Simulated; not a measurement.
**Molecular dynamics of C4H7F (part 1 of 3)**

System: C4H7F.
Method: RKS revPBE-d4/6-31G*.

The geometry comes from this level: PBE0-D4/def2-TZVP. Figures and captions count atoms from 1; the log counts them from 0 in places.

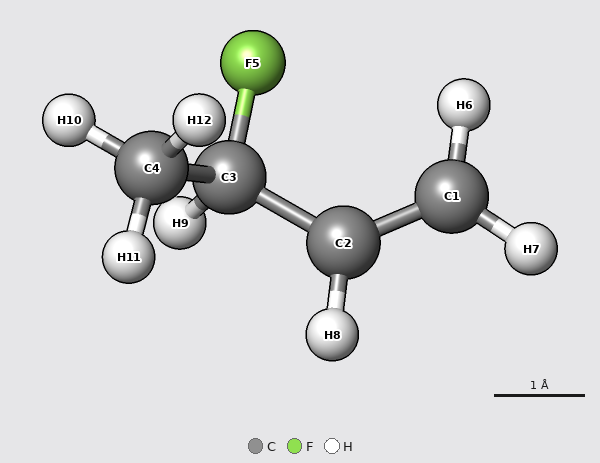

The input geometry (ball-and-stick view, seen at a tilt; atoms are numbered from 1 in the order of the input).

Input
```yaml
crystal:
  periodic: [false, false, false]
  atoms:
    - {symbol: C, position_ang: [-1.864073, -0.351678, 0.551214]}
    - {symbol: C, position_ang: [-0.561591, -0.584605, 0.551538]}
    - {symbol: C, position_ang: [0.489454, 0.445698, 0.305604]}
    - {symbol: C, position_ang: [1.337659, 0.136915, -0.908426]}
    - {symbol: F, position_ang: [-0.091906, 1.692886, 0.132902]}
    - {symbol: H, position_ang: [-2.254149, 0.643592, 0.375277]}
    - {symbol: H, position_ang: [-2.575765, -1.148576, 0.729077]}
    - {symbol: H, position_ang: [-0.179810, -1.586576, 0.733622]}
    - {symbol: H, position_ang: [1.130811, 0.524716, 1.194013]}
    - {symbol: H, position_ang: [2.096557, 0.908692, -1.045744]}
    - {symbol: H, position_ang: [1.839442, -0.825227, -0.784703]}
    - {symbol: H, position_ang: [0.710470, 0.088863, -1.800473]}
basis:
  gaussian: {orbitals: "6-31G*"}
hamiltonian: {xc: {name: revPBE}, dispersion: d4}
md: {timestep: 0.5 fs, n_steps: 50, ensemble: nve, temperature: 500, initial_velocities: maxwell_boltzmann, seed: 570}
```

Machine: 4 threads of Intel Xeon @ 2.90GHz, 15 GiB of memory available, shared host.

Launch command:
```bash
dft run in.yaml --threads 4 --pin off --events-out ev --progress --plain --max-ram 10444MiB
```

What the program printed
```
Functional definition: revPBE
  name "revPBE"
  cite "Zhang & Yang, Phys. Rev. Lett. 80, 890 (1998) doi:10.1103/PhysRevLett.80.890"
  cite "Perdew, Burke & Ernzerhof, Phys. Rev. Lett. 77, 3865 (1996) doi:10.1103/PhysRevLett.77.3865"
  parameter kappa = 1.245
  parameter beta = 0.06672455060314922
  exchange = pbe_x(kappa = kappa, mu = beta*pi^2/3)
  correlation = pbe_c(beta = beta)
1100 factors; their error is unknown
mean field evaluation 1: about -6968.3259 eV, gradient 5.6e1 eV
mean field evaluation 2: about -6963.5664 eV, gradient 6.9e1 eV
mean field evaluation 4: about -6976.0895 eV, gradient 2.7e0 eV
mean field evaluation 8: about -6976.0931 eV, gradient 1.4e-1 eV
mean field evaluation 16: about -6976.0033 eV, gradient 3.3e-4 eV
mean field -6976.00325684 eV, -256.3633911840 hartree, gradient 1.8e-5 eV, S^2 0.000000; 0 other end points of the search recorded, 0 dependent functions left out
the calculation of the forces begins
reference -6976.00328342 eV, -256.3633921607 hartree; 20, 20 occupied and 69, 69 virtual orbitals, 1100 factors
md step     0: t =     0.00 fs  T =   500.0 K  F+E_penalty+E_count = -6976.71727168 eV  E_kin = 0.646300 eV  conserved = -6976.07097169 eV  (28 SCF iters)
these checks for a lower state are left out or cut short: starts, cluster_reference, orbital_swaps, neighbouring_geometries, increment
1100 factors; their error is unknown
mean field -6975.97234459 eV, -256.3622551797 hartree, gradient 1.4e-5 eV, S^2 0.000000; 0 other end points of the search recorded, 0 dependent functions left out
the calculation of the forces begins
reference -6975.97237114 eV, -256.3622561556 hartree; 20, 20 occupied and 69, 69 virtual orbitals, 1100 factors
md step     1: t =     0.50 fs  T =   477.5 K  F+E_penalty+E_count = -6976.68785267 eV  E_kin = 0.617279 eV  conserved = -6976.07057324 eV  (31 SCF iters, 3 dispersion substeps)
[... from here on the SCF iterations and repeated set-up lines of each step are left out, up to the last step ...]
md step     2: t =     1.00 fs  T =   435.9 K  F+E_penalty+E_count = -6976.63305856 eV  E_kin = 0.563460 eV  conserved = -6976.06959905 eV  (31 SCF iters, 3 dispersion substeps)
md step     3: t =     1.50 fs  T =   386.6 K  F+E_penalty+E_count = -6976.56817707 eV  E_kin = 0.499735 eV  conserved = -6976.06844194 eV  (32 SCF iters, 3 dispersion substeps)
md step     4: t =     2.00 fs  T =   343.0 K  F+E_penalty+E_count = -6976.51099700 eV  E_kin = 0.443316 eV  conserved = -6976.06768062 eV  (32 SCF iters, 3 dispersion substeps)
md step     5: t =     2.50 fs  T =   313.7 K  F+E_penalty+E_count = -6976.47318098 eV  E_kin = 0.405488 eV  conserved = -6976.06769308 eV  (32 SCF iters, 3 dispersion substeps)
md step     6: t =     3.00 fs  T =   298.9 K  F+E_penalty+E_count = -6976.45470049 eV  E_kin = 0.386337 eV  conserved = -6976.06836375 eV  (32 SCF iters, 3 dispersion substeps)
md step     7: t =     3.50 fs  T =   291.1 K  F+E_penalty+E_count = -6976.44544484 eV  E_kin = 0.376240 eV  conserved = -6976.06920448 eV  (32 SCF iters, 3 dispersion substeps)
md step     8: t =     4.00 fs  T =   280.5 K  F+E_penalty+E_count = -6976.43234894 eV  E_kin = 0.362603 eV  conserved = -6976.06974587 eV  (31 SCF iters, 3 dispersion substeps)
md step     9: t =     4.50 fs  T =   260.5 K  F+E_penalty+E_count = -6976.40650835 eV  E_kin = 0.336707 eV  conserved = -6976.06980169 eV  (32 SCF iters, 3 dispersion substeps)
md step    10: t =     5.00 fs  T =   229.7 K  F+E_penalty+E_count = -6976.36630497 eV  E_kin = 0.296851 eV  conserved = -6976.06945444 eV  (32 SCF iters, 3 dispersion substeps)
md step    11: t =     5.50 fs  T =   191.5 K  F+E_penalty+E_count = -6976.31648062 eV  E_kin = 0.247579 eV  conserved = -6976.06890116 eV  (32 SCF iters, 3 dispersion substeps)
md step    12: t =     6.00 fs  T =   152.4 K  F+E_penalty+E_count = -6976.26528922 eV  E_kin = 0.196967 eV  conserved = -6976.06832265 eV  (31 SCF iters, 3 dispersion substeps)
md step    13: t =     6.50 fs  T =   119.0 K  F+E_penalty+E_count = -6976.22169121 eV  E_kin = 0.153857 eV  conserved = -6976.06783469 eV  (32 SCF iters, 3 dispersion substeps)
md step    14: t =     7.00 fs  T =    97.4 K  F+E_penalty+E_count = -6976.19342453 eV  E_kin = 0.125925 eV  conserved = -6976.06749941 eV  (31 SCF iters, 3 dispersion substeps)
md step    15: t =     7.50 fs  T =    91.7 K  F+E_penalty+E_count = -6976.18587374 eV  E_kin = 0.118515 eV  conserved = -6976.06735837 eV  (31 SCF iters, 3 dispersion substeps)
md step    16: t =     8.00 fs  T =   103.5 K  F+E_penalty+E_count = -6976.20130215 eV  E_kin = 0.133848 eV  conserved = -6976.06745457 eV  (32 SCF iters, 3 dispersion substeps)
md step    17: t =     8.50 fs  T =   131.8 K  F+E_penalty+E_count = -6976.23814955 eV  E_kin = 0.170324 eV  conserved = -6976.06782545 eV  (48 SCF iters, 3 dispersion substeps)
md step    18: t =     9.00 fs  T =   171.8 K  F+E_penalty+E_count = -6976.29052262 eV  E_kin = 0.222058 eV  conserved = -6976.06846484 eV  (32 SCF iters, 3 dispersion substeps)
md step    19: t =     9.50 fs  T =   216.0 K  F+E_penalty+E_count = -6976.34844089 eV  E_kin = 0.279165 eV  conserved = -6976.06927546 eV  (32 SCF iters, 3 dispersion substeps)
md step    20: t =    10.00 fs  T =   254.9 K  F+E_penalty+E_count = -6976.39951190 eV  E_kin = 0.329466 eV  conserved = -6976.07004639 eV  (32 SCF iters, 3 dispersion substeps)
md step    21: t =    10.50 fs  T =   279.9 K  F+E_penalty+E_count = -6976.43230011 eV  E_kin = 0.361812 eV  conserved = -6976.07048857 eV  (32 SCF iters, 3 dispersion substeps)
md step    22: t =    11.00 fs  T =   286.6 K  F+E_penalty+E_count = -6976.44074878 eV  E_kin = 0.370399 eV  conserved = -6976.07034964 eV  (32 SCF iters, 3 dispersion substeps)
md step    23: t =    11.50 fs  T =   277.2 K  F+E_penalty+E_count = -6976.42784017 eV  E_kin = 0.358250 eV  conserved = -6976.06959012 eV  (32 SCF iters, 3 dispersion substeps)
md step    24: t =    12.00 fs  T =   261.0 K  F+E_penalty+E_count = -6976.40586784 eV  E_kin = 0.337349 eV  conserved = -6976.06851898 eV  (31 SCF iters, 3 dispersion substeps)
md step    25: t =    12.50 fs  T =   250.5 K  F+E_penalty+E_count = -6976.39150387 eV  E_kin = 0.323794 eV  conserved = -6976.06771001 eV  (32 SCF iters, 3 dispersion substeps)
md step    26: t =    13.00 fs  T =   254.9 K  F+E_penalty+E_count = -6976.39717314 eV  E_kin = 0.329540 eV  conserved = -6976.06763361 eV  (32 SCF iters, 3 dispersion substeps)
md step    27: t =    13.50 fs  T =   275.3 K  F+E_penalty+E_count = -6976.42412192 eV  E_kin = 0.355828 eV  conserved = -6976.06829438 eV  (31 SCF iters, 3 dispersion substeps)
md step    28: t =    14.00 fs  T =   304.1 K  F+E_penalty+E_count = -6976.46229866 eV  E_kin = 0.393045 eV  conserved = -6976.06925402 eV  (32 SCF iters, 3 dispersion substeps)
md step    29: t =    14.50 fs  T =   330.2 K  F+E_penalty+E_count = -6976.49676070 eV  E_kin = 0.426763 eV  conserved = -6976.06999809 eV  (32 SCF iters, 3 dispersion substeps)
md step    30: t =    15.00 fs  T =   344.4 K  F+E_penalty+E_count = -6976.51543269 eV  E_kin = 0.445176 eV  conserved = -6976.07025635 eV  (32 SCF iters, 3 dispersion substeps)
md step    31: t =    15.50 fs  T =   343.1 K  F+E_penalty+E_count = -6976.51347915 eV  E_kin = 0.443429 eV  conserved = -6976.07004976 eV  (32 SCF iters, 3 dispersion substeps)
md step    32: t =    16.00 fs  T =   327.8 K  F+E_penalty+E_count = -6976.49333207 eV  E_kin = 0.423775 eV  conserved = -6976.06955746 eV  (32 SCF iters, 3 dispersion substeps)
md step    33: t =    16.50 fs  T =   304.2 K  F+E_penalty+E_count = -6976.46215356 eV  E_kin = 0.393178 eV  conserved = -6976.06897524 eV  (31 SCF iters, 3 dispersion substeps)
md step    34: t =    17.00 fs  T =   278.8 K  F+E_penalty+E_count = -6976.42884484 eV  E_kin = 0.360402 eV  conserved = -6976.06844287 eV  (31 SCF iters, 3 dispersion substeps)
md step    35: t =    17.50 fs  T =   258.2 K  F+E_penalty+E_count = -6976.40177457 eV  E_kin = 0.333737 eV  conserved = -6976.06803727 eV  (32 SCF iters, 3 dispersion substeps)
md step    36: t =    18.00 fs  T =   247.3 K  F+E_penalty+E_count = -6976.38741961 eV  E_kin = 0.319620 eV  conserved = -6976.06779987 eV  (32 SCF iters, 3 dispersion substeps)
md step    37: t =    18.50 fs  T =   249.0 K  F+E_penalty+E_count = -6976.38957720 eV  E_kin = 0.321812 eV  conserved = -6976.06776499 eV  (32 SCF iters, 3 dispersion substeps)
md step    38: t =    19.00 fs  T =   263.6 K  F+E_penalty+E_count = -6976.40874820 eV  E_kin = 0.340778 eV  conserved = -6976.06797049 eV  (32 SCF iters, 3 dispersion substeps)
md step    39: t =    19.50 fs  T =   288.7 K  F+E_penalty+E_count = -6976.44156717 eV  E_kin = 0.373131 eV  conserved = -6976.06843594 eV  (32 SCF iters, 3 dispersion substeps)
md step    40: t =    20.00 fs  T =   318.3 K  F+E_penalty+E_count = -6976.48060557 eV  E_kin = 0.411487 eV  conserved = -6976.06911887 eV  (32 SCF iters, 3 dispersion substeps)
md step    41: t =    20.50 fs  T =   344.5 K  F+E_penalty+E_count = -6976.51518616 eV  E_kin = 0.445310 eV  conserved = -6976.06987649 eV  (32 SCF iters, 3 dispersion substeps)
md step    42: t =    21.00 fs  T =   358.4 K  F+E_penalty+E_count = -6976.53374539 eV  E_kin = 0.463282 eV  conserved = -6976.07046304 eV  (32 SCF iters, 3 dispersion substeps)
md step    43: t =    21.50 fs  T =   353.6 K  F+E_penalty+E_count = -6976.52767393 eV  E_kin = 0.457074 eV  conserved = -6976.07059981 eV  (32 SCF iters, 3 dispersion substeps)
md step    44: t =    22.00 fs  T =   329.1 K  F+E_penalty+E_count = -6976.49550937 eV  E_kin = 0.425393 eV  conserved = -6976.07011639 eV  (32 SCF iters, 3 dispersion substeps)
md step    45: t =    22.50 fs  T =   291.0 K  F+E_penalty+E_count = -6976.44529489 eV  E_kin = 0.376177 eV  conserved = -6976.06911834 eV  (32 SCF iters, 3 dispersion substeps)
md step    46: t =    23.00 fs  T =   251.2 K  F+E_penalty+E_count = -6976.39270271 eV  E_kin = 0.324665 eV  conserved = -6976.06803792 eV  (30 SCF iters, 3 dispersion substeps)
md step    47: t =    23.50 fs  T =   222.0 K  F+E_penalty+E_count = -6976.35438485 eV  E_kin = 0.286957 eV  conserved = -6976.06742768 eV  (33 SCF iters, 3 dispersion substeps)
md step    48: t =    24.00 fs  T =   210.5 K  F+E_penalty+E_count = -6976.33972622 eV  E_kin = 0.272146 eV  conserved = -6976.06758029 eV  (51 SCF iters, 3 dispersion substeps)
md step    49: t =    24.50 fs  T =   215.2 K  F+E_penalty+E_count = -6976.34647890 eV  E_kin = 0.278158 eV  conserved = -6976.06832077 eV  (33 SCF iters, 3 dispersion substeps)
these checks for a lower state are left out or cut short: starts, cluster_reference, orbital_swaps, neighbouring_geometries, increment
1100 factors; their error is unknown
mean field evaluation 416: about -6975.6617 eV, gradient 2.8e-4 eV
mean field -6975.66166490 eV, -256.3508379119 hartree, gradient 2.0e-5 eV, S^2 0.000000; 0 other end points of the search recorded, 0 dependent functions left out
the calculation of the forces begins
reference -6975.66169099 eV, -256.3508388707 hartree; 20, 20 occupied and 69, 69 virtual orbitals, 1100 factors
1100 factors; their error is unknown
mean field -6975.66166490 eV, -256.3508379119 hartree, gradient 2.0e-5 eV, S^2 0.000000; 1 other end points of the search recorded, 0 dependent functions left out
the calculation of the forces begins
reference -6975.66169099 eV, -256.3508388707 hartree; 20, 20 occupied and 69, 69 virtual orbitals, 1100 factors
md step    50: t =    25.00 fs  T =   227.5 K  F+E_penalty+E_count = -6976.36324203 eV  E_kin = 0.294061 eV  conserved = -6976.06918086 eV  (51 SCF iters, 3 dispersion substeps)
```

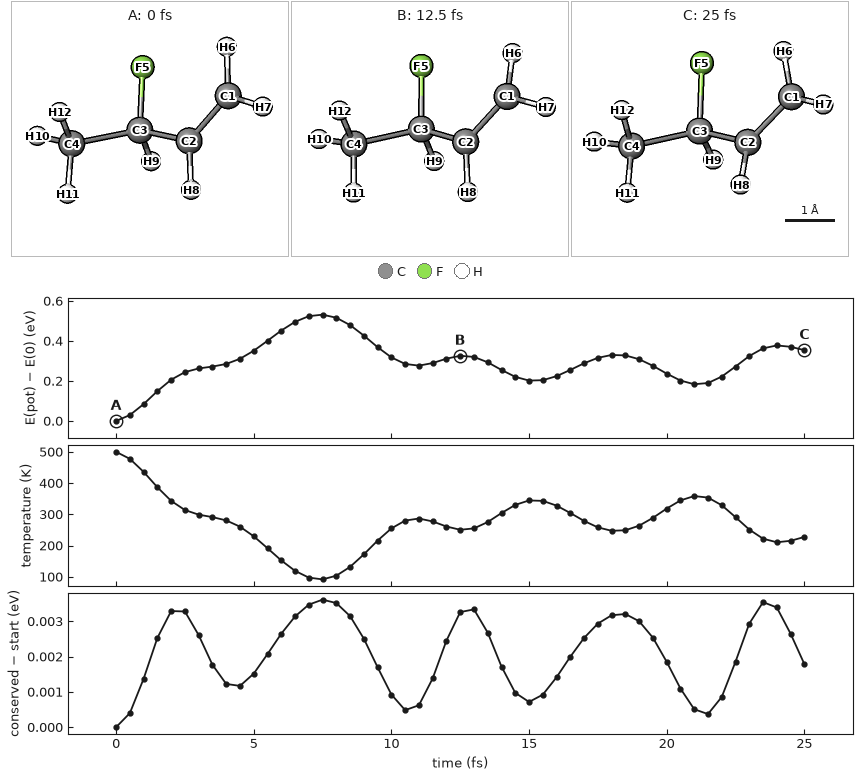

Frames of the molecular dynamics (ball-and-stick, seen at a tilt) above the curves, on which the letters mark them. The trajectory kept here has 51 frames over 25 fs. The temperature starts at 500 K, ranges from 92 to 500 K and averages 286 K over the second half. The potential energy ends 0.354 eV above its first value. The conserved quantity stays within 0.0036 eV. After an unweighted best fit of the last frame on the first, the root-mean-square displacement is 0.13 Å, and H8 has moved furthest (0.28 Å).

```
Total energy: -6976.36326812 eV, -256.3766213546 hartree
Atom 0 at    -1.894303    -0.372208     0.615579 Å, force     1.653566    -1.498895    -0.524057 eV/Å
Atom 1 at    -0.559830    -0.650412     0.509818 Å, force    -1.018467     1.104284    -0.089372 eV/Å
Atom 2 at     0.521672     0.457814     0.332217 Å, force    -1.264949    -0.026569    -0.341457 eV/Å
Atom 3 at     1.370386     0.099375    -0.886516 Å, force    -1.033610     1.361780    -1.095463 eV/Å
Atom 4 at    -0.112349     1.775732     0.109278 Å, force     0.693973    -1.681337     0.197340 eV/Å
Atom 5 at    -2.123131     0.639597     0.395799 Å, force    -0.941561     1.219119     0.383248 eV/Å
Atom 6 at    -2.657015    -1.181848     0.672834 Å, force     0.365128     0.632619    -0.064765 eV/Å
Atom 7 at    -0.256912    -1.686807     0.365357 Å, force     0.506830    -0.213313     0.472875 eV/Å
Atom 8 at     1.113823     0.584055     1.253144 Å, force     0.068047    -0.025066     0.047229 eV/Å
Atom 9 at     2.201403     0.807430    -1.062074 Å, force    -0.186936     0.033955     0.009240 eV/Å
Atom 10 at     1.777279    -0.889616    -0.849641 Å, force     0.416296    -1.068033     0.380003 eV/Å
Atom 11 at     0.662761     0.102932    -1.777104 Å, force     0.741682     0.161456     0.625179 eV/Å
Dipole moment:     0.187515    -0.331163    -0.044635 e Å
```

Trajectory as extended XYZ (Å, eV, eV/Å), 38 of the 51 frames kept, from step=0 to step=50
```
12
Properties=species:S:1:pos:R:3:forces:R:3 step=0 time_fs=0.0 energy=-6976.71727 temperature=500.0
C    -1.8641   -0.3517    0.5512   -0.7386   0.1566  -0.0179
C    -0.5616   -0.5846    0.5515    0.6914  -0.3139   0.0412
C     0.4895    0.4457    0.3056    0.0686  -0.1157   0.1931
C     1.3377    0.1369   -0.9084    0.1220  -0.0850  -0.0940
F    -0.0919    1.6929    0.1329   -0.3711   0.7796  -0.1468
H    -2.2541    0.6436    0.3753   -0.1653   0.3309  -0.0556
H    -2.5758   -1.1486    0.7291   -0.3034  -0.2596   0.0614
H    -0.1798   -1.5866    0.7336    0.1457  -0.3614   0.0627
H     1.1308    0.5247    1.1940    0.2974  -0.0495   0.3282
H     2.0966    0.9087   -1.0457    0.2719   0.2708  -0.0715
H     1.8394   -0.8252   -0.7847    0.1931  -0.3373   0.0032
H     0.7105    0.0889   -1.8005   -0.2119  -0.0156  -0.3041
12
Properties=species:S:1:pos:R:3:forces:R:3 step=1 time_fs=0.5 energy=-6976.68785 temperature=477.5
C    -1.8644   -0.3482    0.5499   -0.2253  -0.7831   0.1811
C    -0.5593   -0.5871    0.5475    0.4312   0.0154   0.0521
C     0.4854    0.4486    0.3048    0.1664  -0.2988   0.2403
C     1.3346    0.1363   -0.9042   -0.1010   0.2351  -0.5089
F    -0.0902    1.6916    0.1324   -0.4749   0.9419  -0.1573
H    -2.2380    0.6350    0.3949   -0.4984   0.9925  -0.2080
H    -2.5622   -1.1596    0.7350   -0.3252  -0.1112   0.0342
H    -0.1663   -1.5758    0.7430    0.1541  -0.5737   0.0510
H     1.1244    0.5205    1.1958    0.3156  -0.0271   0.3258
H     2.0992    0.9049   -1.0398    0.2210   0.2556  -0.0905
H     1.8301   -0.8168   -0.7868    0.3724  -0.6995   0.0908
H     0.7084    0.0825   -1.8096   -0.0359   0.0529  -0.0106
```

Timing: the run behind this (12 atoms in its input) needed 39 s of wall time on 4 threads of Intel Xeon Platinum 8375C. The machine was shared, so the time is rough. The program was a development build.
